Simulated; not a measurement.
**Single-point calculation, with input and output: FeP₂ (part 1 of 2)**

- system: FeP₂ (Pnnm, 6 atoms in the cell)
- method: DFT, LC-wPBE, plane waves, PAW, no spin polarisation

The structure derives from a Materials Project entry. The geometry comes from this level: r2SCAN. Figures and captions count atoms from 1; the log counts them from 0 in places.

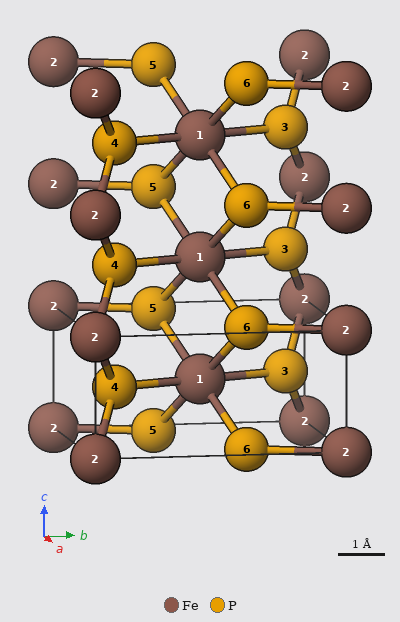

**Figure 1.** The structure (ball-and-stick view of the cell of the calculation, repeated 1 × 1 × 3, seen slightly off an axis; atoms are numbered from 1 in the order of the input). An atom can appear more than once, as a periodic image.

### The input
```yaml
crystal:
  lattice:
    - [4.9285198329, 0.0, 0.0]
    - [0.0, 5.6334881518, 0.0]
    - [0.0, 0.0, 2.7171241705]
  atoms:
    - { symbol: Fe, position: [0.5, 0.5, 0.5] }
    - { symbol: Fe, position: [0.0, 0.0, 0.0] }
    - { symbol: P, position: [0.3286757706, 0.8692234516, 0.5] }
    - { symbol: P, position: [0.6713242294, 0.1307765484, 0.5] }
    - { symbol: P, position: [0.1713242294, 0.3692234516, 0.0] }
    - { symbol: P, position: [0.8286757706, 0.6307765484, 0.0] }
kpoints:
  mp_grid: { grid: [4, 4, 6] }
hamiltonian:
  xc: lc_wpbe
scf:
  occupations: { method: fixed }
  n_extra_bands: 5
output:
  forces: true
  stress: true
  eigenvalues: true
  write_density: true
  write_potential: true
  elf: true
  volumetric_format: npy
```

Hardware: 4 threads of Arm Neoverse V1, 24 GiB of memory available, shared host.

Command:
```bash
dft run input.yaml --threads 4 --pin off --max-ram 5529MiB --backend cpu --events-out ev --progress --plain --runs-dir out
```

### Log
```
Warning: output.stress: scf.convergence.dr2_threshold = 1e-7 eV (the SCF's general default) is looser than the 6e-10 eV advised for a printed stress (1e-10 eV for each atom of the cell: 6). What an SCF threshold leaves in a stress goes as its square root, and in the free energy as the threshold itself, and one threshold admits the most on a small cell: of the crystals measured, under no hybrid functional and no lock of the moments, on runs that ended without the residual-converged pass, on stresses that held no estimate of that error, the worst erred by over 100 MPa in a component at 1e-7 eV an atom and by under 5 at 1e-10. Set scf.convergence.dr2_threshold to 6e-10 eV or tighter. The threshold is an SCF's pass mark: one that does not reach it within its budget of iterations ends unconverged, or closes short of it on a stop that the run arms, and scf.convergence.dr2_threshold's page says what that costs each kind of run
Warning: output.stress: scf.exx.energy_threshold = 1e-6 eV is looser than the 6e-8 eV advised for a stress under a hybrid functional (1e-8 eV for each atom of the cell: 6). Every SCF of the exchange loop can meet its threshold on dr2 while the loop round them stops early: no threshold on dr2 bounds what that leaves in the stress. Set scf.exx.energy_threshold to 6e-8 eV or tighter. The threshold is the loop's pass mark: a loop that does not reach it within its budget of cycles ends unconverged, and scf.exx.energy_threshold's page has the law
scf.n_extra_bands = 5 over 26 filled bands (N_el = 52.0): the run solves 31 bands
Engine: dft, aarch64-unknown-linux-gnu
Pseudopotentials: kind: paw
Pseudopotential: Fe, paw, valence charge 16, recommended cutoff 420 eV (normal), Fe.paw
Pseudopotential: P, paw, valence charge 5, recommended cutoff 420 eV (normal), P.paw
Functional definition: LC-wPBE
  parameter omega = 0.4/bohr
  exchange = pbe_x_sr(omega) + exact_x_lr(omega)
  correlation = pbe_c
davidson cushion auto → on  (no smearing: the cushion is to keep the highest requested band from converging to the state above it; pin scf.eigensolver.cushion to override)
Crystal: 6 atoms, lattice volume = 75.440 Å³
Basis set: ecut = 420 eV, 1487 PW (Γ), exchange–correlation on 72×80×40 points (8 copies of the dense FFT grid, shifted against one another)
Bands: 31, of which v1, the nominal top of the filled ones, is band 26 counted from 1 (25 counted from 0)
Symmetry: 8 space group operations
Space group: Pnnm (ITA 58), of the structure as read, at distance tolerance 4.2e-5 Å
k-points: 36 of 96
Non-local potential: Fe, projectors of the file, l = 0: 3, l = 1: 2, l = 2: 3, l = 3: 1
Non-local potential: P, projectors of the file, l = 0: 2, l = 1: 2, l = 2: 2
PAW form: soft (Blöchl's): semilocal exchange-correlation on the pseudo side does not see the compensation charge
PAW frozen core: Fe, regenerated for the run's functional, and the local potential with it (the file was generated under x = pbe(κ = 0.804, μ = 0.2195149727645171), c = pbe(β = 0.06672455060314922))
PAW frozen core: P, regenerated for the run's functional, and the local potential with it (the file was generated under x = pbe(κ = 0.804, μ = 0.2195149727645171), c = pbe(β = 0.06672455060314922))
PAW one-centre angular grid: Fe, 590 points (default); XC on 64 Gauss nodes
PAW one-centre angular grid: P, 110 points (default); XC on 64 Gauss nodes
Initial density: superposition of atomic densities (neutral atoms: chi_scale 0, normalization atom), corrected by the library's trained network
Initial wavefunctions: pseudopotential atomic-orbital guess
Functional: x = pbe(κ = 0.804, μ = 0.2195149727645171), c = pbe(β = 0.06672455060314922), warm-up for x = pbe(κ = 0.804, μ = 0.2195149727645171) + 1 (exact − pbe) at long range (ω = 0.7558904498503081 Å⁻¹), c = pbe(β = 0.06672455060314922)
SCF iter   1: F=—  HF=-11987.086460 eV  |F-HF|=—  |Δ(HF+E_count)|=         —  Δρ=5.68e-3  dr2=8.76e-3  ethr=1.77e-3  ⟨swp⟩=6.6  Hψ=5395  notcnv=0
preconditioner: auto → none  [insulator: Δε(μ)=0.451 eV  Ē_g=6.887 eV  n_scr=14 (ndim 8)  ℏωp=25.7 eV  f_vac=0.000]
SCF iter   2: F=—  HF=-11987.086879 eV  |F-HF|=—  |Δ(HF+E_count)|=   4.19e-4  Δρ=2.06e-3  dr2=2.55e-3  ethr=1.68e-5  ⟨swp⟩=4.9  Hψ=3923  notcnv=0  defer=1
SCF iter   3: F=—  HF=-11987.090060 eV  |F-HF|=—  |Δ(HF+E_count)|=   3.18e-3  Δρ=6.84e-3  dr2=3.49e-2  ethr=4.91e-6  ⟨swp⟩=4.2  Hψ=3751  notcnv=0  recentre
iter 4 solved again at ethr=3.71e-7 eV; its pass at ethr=4.91e-6 eV (dr2=1.93e-4 eV) is discarded
SCF iter   4: F=—  HF=-11987.086673 eV  |F-HF|=—  |Δ(HF+E_count)|=   3.39e-3  Δρ=6.29e-4  dr2=1.95e-4  ethr=3.71e-7  ⟨swp⟩=2.3  Hψ=5842  notcnv=0
SCF iter   5: F=-11987.086689 eV  HF=-11987.086690 eV  |F-HF|=1.40e-6  |Δ(HF+E_count)|=   1.67e-5  Δρ=1.48e-4  dr2=6.95e-6  ethr=3.71e-7  ⟨swp⟩=2.0  Hψ=2484  notcnv=0
SCF 1 stopped early in 5 iterations: F = -11987.086689 eV  dr2 = 6.95e-6
  greatest PAW one-centre occupation: 1.000 electrons in one spin orbital (limit 2), on the Fe atom at site 1 (counted from 0), in its partial waves of l = 0
Initial density: handed on by an earlier stage of this run
Initial wavefunctions: those handed on with the density
Functional: x = pbe(κ = 0.804, μ = 0.2195149727645171) + 1 (exact − pbe) at long range (ω = 0.7558904498503081 Å⁻¹), c = pbe(β = 0.06672455060314922)
Exchange kernel: α = 0.0000 at short range, 1.0000 at long range (ω = 0.7559 Å⁻¹), several ranges, Wigner–Seitz truncation, v(0) = 12640.3830 eV·Å³, q-mesh 4×4×6, nearest image of the exchange supercell L = 16.30 Å, pair-density grid 30×32×20, without the augmentation charges, whose exchange is taken in its separable form by FFT convolution over the k-point mesh (sized by the pseudopotential files, none under that of scf.exx.ecutfock_ratio: 2, 36×40×20 at the most), smooth part of the exact exchange by density-matrix convolution
Frozen-core exchange: fock
SCF iter   1: F=—  HF=-11990.218563 eV  |F-HF|=—  |Δ(HF+E_count)|=         —  Δρ=1.46e-2  dr2=9.82e-2  ethr=1.34e-7  ⟨swp⟩=9.0  Hψ=8144  notcnv=0
preconditioner: auto → none  [insulator: Δε(μ)=5.378 eV  Ē_g=13.809 eV  n_scr=14 (ndim 8)  ℏωp=25.7 eV  f_vac=0.000]
SCF iter   2: F=—  HF=-11990.178909 eV  |F-HF|=—  |Δ(HF+E_count)|=   3.97e-2  Δρ=5.37e-3  dr2=1.61e-1  ethr=1.34e-7  ⟨swp⟩=6.1  Hψ=5569  notcnv=0  defer=1
SCF iter   3: F=—  HF=-11990.662257 eV  |F-HF|=—  |Δ(HF+E_count)|=   4.83e-1  Δρ=9.76e-3  dr2=7.22e-2  ethr=1.34e-7  ⟨swp⟩=6.9  Hψ=6402  notcnv=0
SCF iter   4: F=—  HF=-11990.782170 eV  |F-HF|=—  |Δ(HF+E_count)|=   1.20e-1  Δρ=5.99e-3  dr2=2.69e-2  ethr=1.34e-7  ⟨swp⟩=6.3  Hψ=5663  notcnv=0
SCF iter   5: F=—  HF=-11990.812032 eV  |F-HF|=—  |Δ(HF+E_count)|=   2.99e-2  Δρ=7.89e-3  dr2=4.42e-2  ethr=1.34e-7  ⟨swp⟩=6.7  Hψ=5824  notcnv=0
SCF iter   6: F=—  HF=-11990.816908 eV  |F-HF|=—  |Δ(HF+E_count)|=   4.88e-3  Δρ=1.58e-3  dr2=9.96e-4  ethr=1.34e-7  ⟨swp⟩=6.5  Hψ=5716  notcnv=0
SCF iter   7: F=-11990.817220 eV  HF=-11990.817233 eV  |F-HF|=1.28e-5  |Δ(HF+E_count)|=   3.25e-4  Δρ=3.23e-4  dr2=4.14e-5  ethr=1.34e-7  ⟨swp⟩=4.8  Hψ=4364  notcnv=0
SCF 2 stopped early in 7 iterations: F = -11990.817220 eV  dr2 = 4.14e-5
  Residual-converged pass: ⟨swp⟩=4.0  Hψ=3500  notcnv=0  max |occ|·‖R‖ = 6.6e-6 eV (tolerance 6.7e-6 eV)  dr2=4.14e-5  dr2_onsite=1.69e-5  max |Δocc| = 0.0e0
hybrid outer 1: dexx = +1.304e0 eV, tail = 2.04e-3 eV
Exchange kernel: α = 0.0000 at short range, 1.0000 at long range (ω = 0.7559 Å⁻¹), several ranges, Wigner–Seitz truncation, v(0) = 12640.3830 eV·Å³, q-mesh 4×4×6, nearest image of the exchange supercell L = 16.30 Å, pair-density grid 30×32×20, without the augmentation charges, whose exchange is taken in its separable form by FFT convolution over the k-point mesh (sized by the pseudopotential files, none under that of scf.exx.ecutfock_ratio: 2, 36×40×20 at the most), smooth part of the exact exchange by density-matrix convolution
Frozen-core exchange: fock
SCF iter   1: F=—  HF=-11990.828470 eV  |F-HF|=—  |Δ(HF+E_count)|=         —  Δρ=2.27e-4  dr2=3.64e-5  ethr=1.97e-5  ⟨swp⟩=3.0  Hψ=2726  notcnv=0
preconditioner: auto → none  [insulator: Δε(μ)=6.272 eV  Ē_g=14.119 eV  n_scr=14 (ndim 8)  ℏωp=25.7 eV  f_vac=0.000]
SCF iter   2: F=—  HF=-11990.828545 eV  |F-HF|=—  |Δ(HF+E_count)|=   7.55e-5  Δρ=1.59e-4  dr2=1.51e-5  ethr=3.33e-8  ⟨swp⟩=4.4  Hψ=4164  notcnv=0
SCF iter   3: F=—  HF=-11990.828566 eV  |F-HF|=—  |Δ(HF+E_count)|=   2.11e-5  Δρ=1.66e-4  dr2=1.75e-5  ethr=1.64e-8  ⟨swp⟩=4.1  Hψ=3543  notcnv=0
SCF iter   4: F=—  HF=-11990.828572 eV  |F-HF|=—  |Δ(HF+E_count)|=   5.97e-6  Δρ=5.38e-5  dr2=9.35e-7  ethr=1.64e-8  ⟨swp⟩=4.1  Hψ=3281  notcnv=0  defer=1
SCF iter   5: F=—  HF=-11990.828572 eV  |F-HF|=—  |Δ(HF+E_count)|=   7.25e-8  Δρ=8.96e-6  dr2=1.18e-7  ethr=1.57e-9  ⟨swp⟩=4.2  Hψ=3662  notcnv=0  defer=1
SCF iter   6: F=—  HF=-11990.828572 eV  |F-HF|=—  |Δ(HF+E_count)|=   1.67e-8  Δρ=4.87e-6  dr2=2.55e-8  ethr=1.80e-10  ⟨swp⟩=3.8  Hψ=2742  notcnv=0  defer=2
SCF iter   7: F=—  HF=-11990.828572 eV  |F-HF|=—  |Δ(HF+E_count)|=   2.26e-9  Δρ=2.42e-6  dr2=5.66e-9  ethr=4.16e-11  ⟨swp⟩=4.4  Hψ=3258  notcnv=0  defer=2
SCF iter   8: F=—  HF=-11990.828572 eV  |F-HF|=—  |Δ(HF+E_count)|=   1.36e-9  Δρ=1.13e-6  dr2=1.04e-9  ethr=8.73e-12  ⟨swp⟩=4.4  Hψ=3115  notcnv=0  defer=2
SCF iter   9: F=-11990.828572 eV  HF=-11990.828572 eV  |F-HF|=1.82e-11  |Δ(HF+E_count)|=  5.93e-10  Δρ=3.73e-7  dr2=7.98e-11  ethr=1.59e-12 (applied; sched 1.51e-12)  ⟨swp⟩=4.6  Hψ=2938  notcnv=0  defer=3
SCF 3 converged in 9 iterations: F = -11990.828572 eV  dr2 = 7.98e-11
  Residual-converged pass: ⟨swp⟩=3.0  Hψ=3205  notcnv=0  max |occ|·‖R‖ = 2.7e-7 eV (tolerance 2.7e-7 eV)  dr2=7.95e-11  dr2_onsite=2.60e-11  max |Δocc| = 0.0e0
hybrid outer 2: dexx = +2.479e-4 eV, tail = 6.26e-6 eV, Δε = 1.44e-2 eV (about 1.34e-3 eV left of the loop's levels), ΔF = 5.37e-3 eV/Å (tail 4.62e-3)
Exchange kernel: α = 0.0000 at short range, 1.0000 at long range (ω = 0.7559 Å⁻¹), several ranges, Wigner–Seitz truncation, v(0) = 12640.3830 eV·Å³, q-mesh 4×4×6, nearest image of the exchange supercell L = 16.30 Å, pair-density grid 30×32×20, without the augmentation charges, whose exchange is taken in its separable form by FFT convolution over the k-point mesh (sized by the pseudopotential files, none under that of scf.exx.ecutfock_ratio: 2, 36×40×20 at the most), smooth part of the exact exchange by density-matrix convolution
Frozen-core exchange: fock
SCF iter   1: F=—  HF=-11990.828605 eV  |F-HF|=—  |Δ(HF+E_count)|=         —  Δρ=1.01e-5  dr2=7.36e-8  ethr=6.02e-8  ⟨swp⟩=3.2  Hψ=2593  notcnv=0
preconditioner: auto → none  [insulator: Δε(μ)=6.275 eV  Ē_g=14.120 eV  n_scr=14 (ndim 8)  ℏωp=25.7 eV  f_vac=0.000]
SCF iter   2: F=—  HF=-11990.828605 eV  |F-HF|=—  |Δ(HF+E_count)|=   2.85e-7  Δρ=7.33e-6  dr2=2.20e-8  ethr=6.31e-11  ⟨swp⟩=4.7  Hψ=4347  notcnv=0  defer=1
SCF iter   3: F=—  HF=-11990.828605 eV  |F-HF|=—  |Δ(HF+E_count)|=   4.73e-8  Δρ=5.82e-6  dr2=1.94e-8  ethr=1.98e-11  ⟨swp⟩=4.2  Hψ=3342  notcnv=0  defer=1
SCF iter   4: F=—  HF=-11990.828605 eV  |F-HF|=—  |Δ(HF+E_count)|=   1.24e-8  Δρ=4.34e-6  dr2=1.10e-8  ethr=1.98e-11  ⟨swp⟩=4.2  Hψ=3972  notcnv=0  defer=1
SCF iter   5: F=-11990.828605 eV  HF=-11990.828605 eV  |F-HF|=6.00e-11  |Δ(HF+E_count)|=   2.60e-9  Δρ=5.08e-7  dr2=1.51e-10  ethr=1.95e-11  ⟨swp⟩=3.1  Hψ=2921  notcnv=0  defer=1
SCF 4 converged in 5 iterations: F = -11990.828605 eV  dr2 = 1.51e-10
  Residual-converged pass: ⟨swp⟩=3.5  Hψ=3281  notcnv=0  max |occ|·‖R‖ = 2.6e-7 eV (tolerance 2.7e-7 eV)  dr2=1.45e-10  dr2_onsite=2.78e-11  max |Δocc| = 0.0e0
```

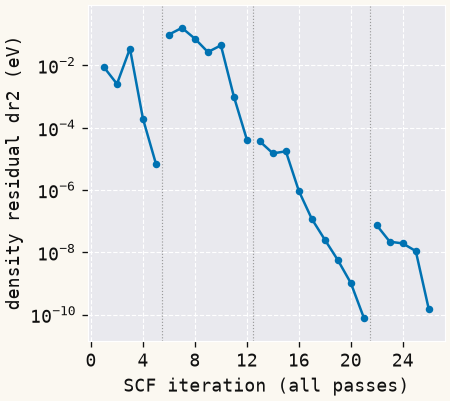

**Figure 2.** Convergence of the self-consistent field: density residual dr2 against the SCF iteration. The run starts with a semilocal functional; after that each stretch between dotted lines is one SCF of the hybrid functional between two exact rebuilds of the exchange operator by the outer loop. Early passes are stopped at a loose threshold. The passes take 5, 7, 9 and 5 iterations.

Timing: the LC-wPBE single point behind this (6 atoms in its input) needed 61 s of wall time on 4 threads of Arm Neoverse V1. The machine was shared, so the time is rough. The program was a development build.
